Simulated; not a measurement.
## C$_{2}$H$_{6}$AlN: single-point calculation

C$_{2}$H$_{6}$AlN, SMILES [NH2][Al]1[CH2][CH2]1, computed with RKS r2SCAN/def2-SVPD.

Some settings of this run were made unusual or wrong on purpose. The geometry comes from this level: PBE0-D4/def2-TZVP. Figures and captions count atoms from 1; the log counts them from 0 in places.

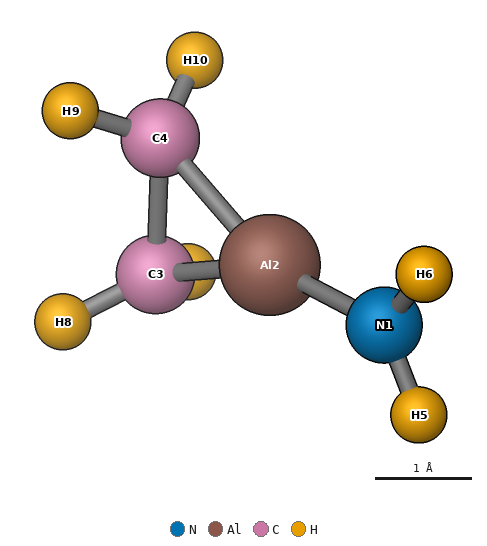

Figure 1. The structure (ball-and-stick view, seen at a tilt; atoms are numbered from 1 in the order of the input). Sticks mark near contacts.

## Input
```yaml
crystal:
  periodic: [false, false, false]
  atoms:
    - {symbol: N, position_ang: [-1.656289, 1.238093, -1.040586]}
    - {symbol: Al, position_ang: [-0.397365, 0.297982, -0.253154]}
    - {symbol: C, position_ang: [0.623809, -1.263974, 0.082285]}
    - {symbol: C, position_ang: [1.042186, 0.022026, 0.949607]}
    - {symbol: H, position_ang: [-2.280284, 0.883005, -1.746181]}
    - {symbol: H, position_ang: [-1.853460, 2.206380, -0.848548]}
    - {symbol: H, position_ang: [0.247159, -2.094715, 0.677253]}
    - {symbol: H, position_ang: [1.403861, -1.617968, -0.590034]}
    - {symbol: H, position_ang: [2.050904, 0.380655, 0.749925]}
    - {symbol: H, position_ang: [0.902578, -0.102683, 2.022335]}
basis:
  gaussian: {orbitals: def2-SVPD, final_grid: {core_spheres: 1, valence_spheres: 1, degree: 1}}
hamiltonian: {xc: {name: r2SCAN}}
output: {forces: true}
```

Launch command:
```bash
dft run in.yaml --threads 2 --pin off --events-out ev --progress --plain --max-ram 4352MiB
```

## Log
```
Functional definition: r2SCAN
  name "r2SCAN"
  cite "Furness, Kaplan, Ning, Perdew & Sun, J. Phys. Chem. Lett. 11, 8208 (2020) doi:10.1021/acs.jpclett.0c02405"
  cite "Furness, Kaplan, Ning, Perdew & Sun, J. Phys. Chem. Lett. 11, 9248 (2020) doi:10.1021/acs.jpclett.0c03077"
  parent r2scan
  parameter k0 = 0.174
  parameter k1 = 0.065
  parameter a1 = 4.9479
  exchange = r2scan_x(k0 = k0, k1 = k1, a1 = a1)
  correlation = r2scan_c
1126 factors; their error is unknown
mean field evaluation 1: about -10233.4236 eV, gradient 8.5e1 eV
mean field evaluation 2: about -10192.0107 eV, gradient 1.4e2 eV
mean field evaluation 4: about -10250.3515 eV, gradient 1.2e1 eV
mean field evaluation 8: about -10209.1349 eV, gradient 9.5e1 eV
mean field evaluation 16: about -10286.2947 eV, gradient 3.2e1 eV
a density is far from that of the atoms, so the factors are made again for it
1630 factors; integrals over basis functions are off by at most 4.2e-4 eV
mean field evaluation 32: about -10250.3864 eV, gradient 5.1e0 eV
mean field -10313.96448306 eV, -379.0312036963 hartree, gradient 1.9e-5 eV, S^2 0.000000; 0 other end points of the search recorded, 0 dependent functions left out
the calculation of the forces begins
reference -10313.96448707 eV, -379.0312038436 hartree; 19, 19 occupied and 113, 113 virtual orbitals, 1630 factors
Total energy: -10313.96448707 eV, -379.0312038436 hartree
Atom 0 at    -1.656289     1.238093    -1.040586 Å, force     9.491305    -7.093527     5.989655 eV/Å
Atom 1 at    -0.397365     0.297982    -0.253154 Å, force   -28.399898    20.997427   -17.888084 eV/Å
Atom 2 at     0.623809    -1.263974     0.082285 Å, force    74.603998    23.858348    81.509563 eV/Å
Atom 3 at     1.042186     0.022026     0.949607 Å, force    35.357074  -105.986731   -12.740398 eV/Å
Atom 4 at    -2.280284     0.883005    -1.746181 Å, force    23.453740     1.633800    21.930411 eV/Å
Atom 5 at    -1.853460     2.206380    -0.848548 Å, force    13.511743   -29.180183     1.196503 eV/Å
Atom 6 at     0.247159    -2.094715     0.677253 Å, force   -54.722854    14.485243     8.519987 eV/Å
Atom 7 at     1.403861    -1.617968    -0.590034 Å, force    -6.809679    36.140722   -49.907006 eV/Å
Atom 8 at     2.050904     0.380655     0.749925 Å, force    -6.681547    31.596349   -47.125208 eV/Å
Atom 9 at     0.902578    -0.102683     2.022335 Å, force   -59.803883    13.548552     8.514576 eV/Å
Dipole moment:    -2.999427     2.226056    -1.880101 e Å
```

## What the run reported

```tsv
quantity	value
outcome	converged
total energy	−10313.9645 eV
SCF solution under orbital rotations	stable
largest force (length of the vector)	113.043 eV/Å
dipole moment	20.09 D
hardware	2 threads of Intel Xeon, 15 GiB of memory available, shared host
wall time	5 s (CPU time 9.4 s)
peak memory	0.27 GiB
```

## What went wrong

The input was spoiled on purpose: grid. The run converged all the same; its numbers are those of the faulty input and shouldn't be used.
